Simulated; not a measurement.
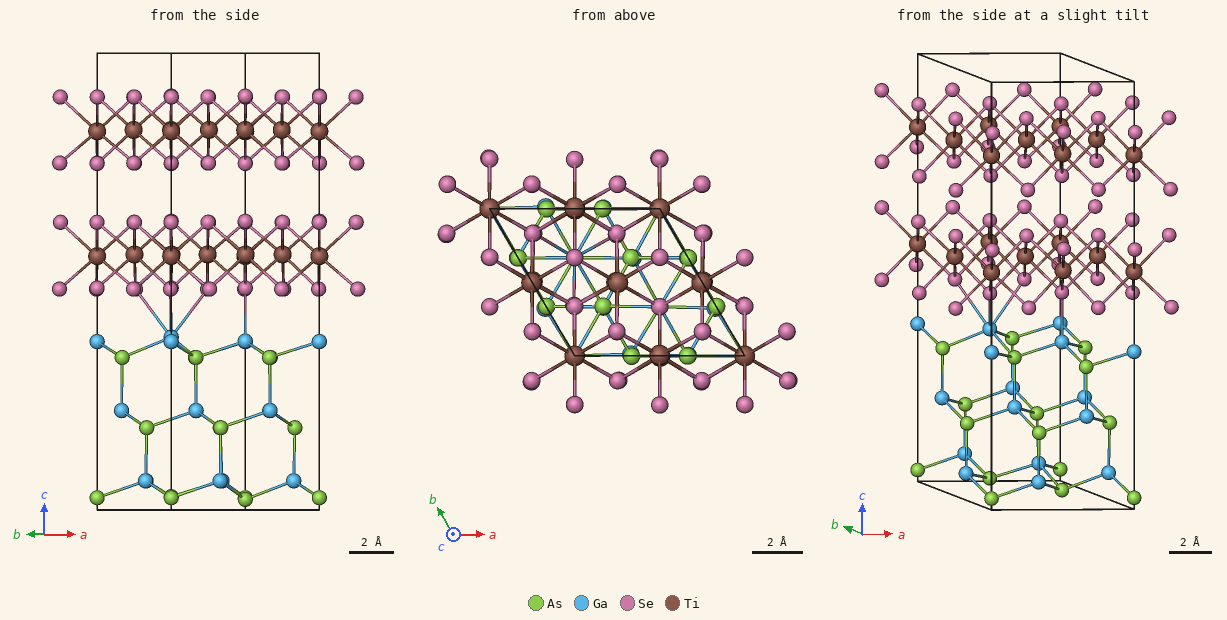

A ball-and-stick picture of a periodic stack of two materials, seen from the side, from above and from the side at a slight tilt; the box is the simulation cell in a reduced setting, and 1×1 cells are drawn in the plane (a layer on the cell's face shows at both ends).

Q: What does the stack consist of?

A: GaAs (1 1 1) (F-43m, 18 atoms) and TiSe2 (0 0 1) (P-3m1, 24 atoms).

Q: Give the in-plane cell and the period of the stack.

A: The in-plane vectors are 6.86 and 6.86 Å long, those of GaAs, to which TiSe2 is strained; the stack repeats after 21.2 Å.

The atoms and the stacking vector were relaxed with DFT LDA, scalar-relativistic, plane waves, PAW, the in-plane cell held. The two parents, named as they started, are listed structures, not always the stable forms, and thin layers can change their stacking on relaxation.

The LDA cell relaxation behind this (42 atoms in its input) took 7.3 min of wall time on 8 threads of Intel Xeon 6975P-C (Granite Rapids), with a peak memory of 12 GiB. The host was shared, and the program was a development build.
